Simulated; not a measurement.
**Single-point calculation, with input and output: LaAl**

The run: single-point calculation of LaAl (8 atoms in the cell). Method and program: DFT PBEsol, scalar-relativistic, plane waves, PAW, no spin polarisation.

The structure derives from a Materials Project entry. Figures and captions count atoms from 1; the log counts them from 0 in places.

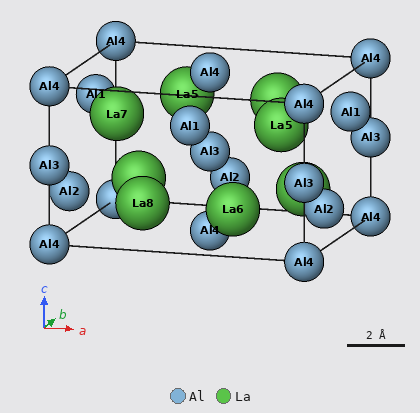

Figure 1. The input geometry (spheres-only view of the cell 2 times as large as that of the calculation, set on its symmetry axes, seen slightly off an axis; atoms are numbered from 1 in the order of the input). An atom can appear more than once, as a periodic image.

**Results in brief**

| quantity | value |
| --- | --- |
| outcome | converged |
| space group (tolerance 0.01 Å) | Cmcm (63) |
| electrons treated | 56 |
| free energy | −26746.4928 eV |
| Fermi energy | 9.780 eV |
| gap on the k-point mesh | none (metallic) |
| pressure | −2.60 GPa |
| largest force (length of the vector) | 0.113 eV/Å |
| hardware | 8 threads of Intel Xeon (Granite Rapids), 32 GiB of memory available, shared host |
| wall time | 1.1 s (CPU time 7.3 s) |
| peak memory | 0.93 GiB |

**Input**
```yaml
crystal:
  lattice:
    - [4.75145416, -3.91025706, 0.0]
    - [4.75145416, 3.91025706, 0.0]
    - [0.0, 0.0, 5.76135591]
  atoms:
    - { symbol: Al, position: [0.30168475, 0.69831525, 0.75] }
    - { symbol: Al, position: [0.69831525, 0.30168475, 0.25] }
    - { symbol: Al, position: [0.0, 0.0, 0.5] }
    - { symbol: Al, position: [0.0, 0.0, 0.0] }
    - { symbol: La, position: [0.48689909, 0.15832602, 0.75] }
    - { symbol: La, position: [0.51310091, 0.84167398, 0.25] }
    - { symbol: La, position: [0.84167398, 0.51310091, 0.75] }
    - { symbol: La, position: [0.15832602, 0.48689909, 0.25] }
basis:
  ecutwfc: 420
kpoints:
  mp_grid: { grid: [4, 4, 4] }
hamiltonian:
  xc: pbesol
scf:
  occupations: { method: gaussian, width: 0.1 }
output:
  forces: true
  stress: true
  eigenvalues: true
```

Launch command:
```bash
dft run input.yaml --threads 8 --pin off --max-ram 14336MiB --backend cpu --events-out ev --progress --plain --runs-dir out
```

**What the program printed**
```
Engine: dft, x86_64-unknown-linux-gnu
Pseudopotentials: kind: paw
Pseudopotential: Al, paw, valence charge 3, recommended cutoff 420 eV (normal), Al.paw
Pseudopotential: La, paw, valence charge 11, recommended cutoff 420 eV (normal), La.paw
Functional definition: PBEsol
  exchange = pbesol_x
  correlation = pbesol_c
Crystal: 8 atoms, lattice volume = 214.085 Å³
Basis set: ecut = 420 eV, 4209 PW (Γ), exchange–correlation on 90×90×80 points (8 copies of the dense FFT grid, shifted against one another)
Bands: 36, of which v1, the nominal top of the filled ones, is band 28 counted from 1 (27 counted from 0)
Symmetry: 8 space group operations
Space group: Cmcm (ITA 63), of the structure as read, at distance tolerance 6.0e-5 Å
k-points: 21 of 64
Non-local potential: Al, projectors of the file, l = 0: 2, l = 1: 2, l = 2: 1
Non-local potential: La, projectors of the file, l = 0: 3, l = 1: 2, l = 2: 2, l = 3: 3
PAW form: soft (Blöchl's): semilocal exchange-correlation on the pseudo side does not see the compensation charge
PAW frozen core: Al, regenerated for the run's functional, and the local potential with it (the file was generated under x = pbe(κ = 0.804, μ = 0.2195149727645171), c = pbe(β = 0.06672455060314922))
PAW frozen core: La, regenerated for the run's functional, and the local potential with it (the file was generated under x = pbe(κ = 0.804, μ = 0.2195149727645171), c = pbe(β = 0.06672455060314922))
PAW one-centre angular grid: Al, 110 points (default); XC on 64 Gauss nodes
PAW one-centre angular grid: La, 590 points (default); XC on 64 Gauss nodes
Initial density: superposition of atomic densities (neutral atoms: chi_scale 0, normalization atom), corrected by the library's trained network
Initial wavefunctions: pseudopotential atomic-orbital guess
Functional: x = pbesol(κ = 0.804, μ = 0.12345679012345678), c = pbesol(β = 0.046)
SCF iter   1: F=—  HF=-26746.498063 eV  |F-HF|=—  |Δ(HF+E_count)|=         —  Δρ=2.69e-3  dr2=1.14e-2  ethr=1.77e-3  ⟨swp⟩=5.9  Hψ=3754  notcnv=0
preconditioner: auto → Kerker (q_TF=auto, 2.182 Å⁻¹)  [metal: Δε(μ)=0.026 eV  Ē_g=10.308 eV  σ=0.100 eV  W_gap=0.14  n_scr=36 (ndim 8)  ℏωp=17.6 eV  f_vac=0.000  D(μ)=3.57/eV (n_scr^D=22)]
SCF iter   2: F=—  HF=-26746.492934 eV  |F-HF|=—  |Δ(HF+E_count)|=   5.13e-3  Δρ=1.57e-3  dr2=4.24e-3  ethr=2.03e-5  ⟨swp⟩=2.0  Hψ=1319  notcnv=0  defer=6
SCF iter   3: F=—  HF=-26746.492874 eV  |F-HF|=—  |Δ(HF+E_count)|=   6.02e-5  Δρ=2.14e-4  dr2=1.26e-4  ethr=7.57e-6  ⟨swp⟩=2.2  Hψ=1047  notcnv=0  defer=6
SCF iter   4: F=—  HF=-26746.492862 eV  |F-HF|=—  |Δ(HF+E_count)|=   1.20e-5  Δρ=7.21e-5  dr2=1.66e-5  ethr=2.25e-7  ⟨swp⟩=2.2  Hψ=896  notcnv=0  defer=6
SCF iter   5: F=—  HF=-26746.492781 eV  |F-HF|=—  |Δ(HF+E_count)|=   8.05e-5  Δρ=1.25e-5  dr2=6.73e-7  ethr=2.96e-8  ⟨swp⟩=2.1  Hψ=912  notcnv=0  defer=6
SCF iter   6: F=-26746.492781 eV  HF=-26746.492781 eV  |F-HF|=8.30e-9  |Δ(HF+E_count)|=   5.20e-8  Δρ=2.78e-6  dr2=2.20e-8  ethr=1.79e-10  ⟨swp⟩=13.3  Hψ=4062  notcnv=0
SCF 1 converged in 6 iterations: F = -26746.492781 eV  dr2 = 2.20e-8
  greatest PAW one-centre occupation: 0.973 electrons in one spin orbital (limit 2), on the La atom at site 7 (counted from 0), in its partial waves of l = 0
```

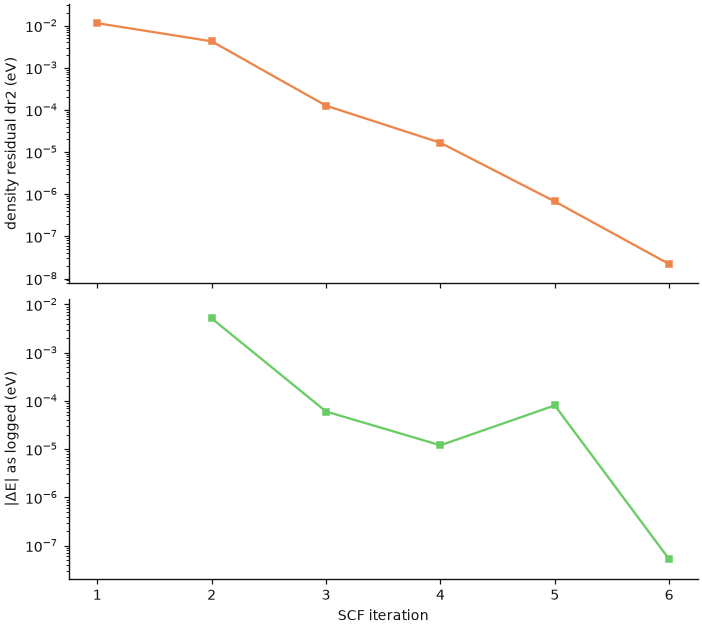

Figure 2. Convergence of the self-consistent field: density residual dr2 and size of the energy change against the SCF iteration. The residual falls at every step.

```
SCF converged after 6 iterations
Free energy (F): -26746.492781 eV
Harris-Foulkes:  -26746.492781 eV  (|F-HF|=8.30e-9)
Internal energy: -26746.474944 eV  (E = F + TS)
E sigma→0 (E₀):  -26746.483863 eV
Entropy (-TS):   -0.017837 eV (-2.230 meV/atom)
Fermi energy:    9.780253 eV
--- Per-component energies (eV) ---
  E_band       = -165.542933
  E_kinetic    = 856.964914
  E_local      = -1513.811250  (includes V_loc(G=0)·N_el)
  E_nonlocal   = 428.993156
  E_hartree    = 519.207176
  E_xc         = -708.636230
  E_vxc        = -702.563204  (∫ρ·V_xc dr)
  E_paw        = -23133.206727  (= ΣΔE_a)
  E_vpaw       = -273.542799  (= ΣTr[D̂ρ^β])
  E_aug_tail   = -0.000010  (compensation charges beyond the density's cutoff)
  E_ewald      = -3196.740567
  E_core_change = 0.754594  (= ΣΔE_core)
  E_smearing   = -0.017837  (= −TS)
  E_closure    = 0.000000  (closes the sum)
  Σ components = -26746.492781   (vs F -26746.492781, Δ=0.00e0)
--- Forces (eV/Å), atoms counted from 1 ---
  atom   1  Al     0.00000000    -0.11289418    -0.00000000
  atom   2  Al    -0.00000000     0.11289418     0.00000000
  atom   3  Al     0.00000000     0.00000000     0.00000000
  atom   4  Al    -0.00000000     0.00000000     0.00000000
  atom   5  La     0.01226696     0.01356720    -0.00000000
  atom   6  La    -0.01226696    -0.01356720     0.00000000
  atom   7  La    -0.01226696     0.01356720     0.00000000
  atom   8  La     0.01226696    -0.01356720    -0.00000000
  max |Σ_I F_I| component: 2.78e-17 eV/Å
--- Stress (GPa, compression-positive) ---
       -2.666642      -0.000000       0.000000
       -0.000000      -2.965933       0.000000
        0.000000       0.000000      -2.167936
  P = ⅓ Tr σ = -2.6002 GPa (-26.002 kbar)
--- Band table (eV; the first three rows and the last of 21) ---
  k-point 0: bands = ["-23.0167", "-22.8474", "-22.8154", "-22.7363", "-7.3078", "-7.2330", "-7.0911", "-6.8858", "-6.7154", "-6.6044", "-6.5608", "-6.2923", "-6.2572", "-6.2543", "-6.1843", "-6.1086", "2.4591", "4.6438", "5.5372", "7.2351", "7.5130", "8.0103", "8.2321", "8.3828", "8.4358", "8.7790", "8.8621", "9.2191", "9.2977", "10.6406", "10.8813", "10.9481", "11.1646", "11.1800", "11.1980", "11.2020"]
  k-point 1: bands = ["-22.9878", "-22.8455", "-22.8311", "-22.7526", "-7.2984", "-7.2346", "-7.0345", "-6.9548", "-6.8337", "-6.5384", "-6.5330", "-6.3384", "-6.2653", "-6.2423", "-6.1527", "-6.0708", "2.7705", "4.3713", "5.7063", "6.0815", "7.6096", "8.1488", "8.4628", "8.4928", "8.6634", "9.1923", "9.4965", "9.5388", "9.7679", "10.3461", "10.5808", "10.7738", "10.8639", "10.9420", "11.0857", "11.2115"]
  k-point 2: bands = ["-22.9173", "-22.9173", "-22.7919", "-22.7919", "-7.2589", "-7.2589", "-7.0451", "-7.0451", "-6.6419", "-6.6419", "-6.4319", "-6.4319", "-6.3630", "-6.3630", "-6.0079", "-6.0079", "3.5560", "3.5560", "5.7521", "5.7521", "7.9064", "7.9064", "8.5362", "8.5362", "9.3332", "9.3332", "9.3923", "9.3923", "10.3424", "10.3424", "10.4446", "10.4446", "10.7901", "10.7901", "11.2486", "11.2486"]
  k-point 20: bands = ["-22.8968", "-22.8968", "-22.8126", "-22.8126", "-7.3579", "-7.3579", "-6.9647", "-6.9647", "-6.7797", "-6.7797", "-6.3026", "-6.3026", "-6.2445", "-6.2445", "-6.1039", "-6.1039", "3.7820", "3.7820", "6.6400", "6.6400", "7.2856", "7.2856", "8.1452", "8.1452", "9.4087", "9.4087", "9.6164", "9.6164", "9.9547", "9.9547", "10.3862", "10.3862", "10.4150", "10.4150", "10.7867", "10.7867"]
```

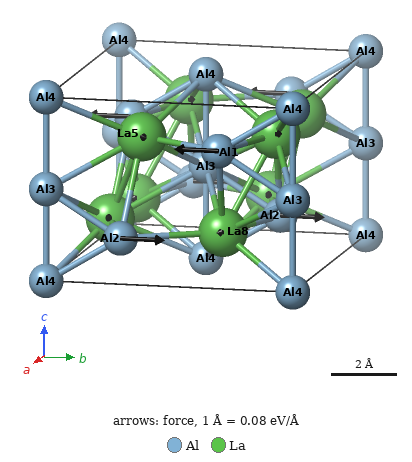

Figure 3. Forces on the atoms as black arrows (ball-and-stick view of the cell 2 times as large as that of the calculation, set on its symmetry axes, seen slightly off an axis; atoms are numbered from 1 in the order of the input). The largest act on Al1, Al2 (0.11 eV/Å). The geometry is not a stationary point of this energy.
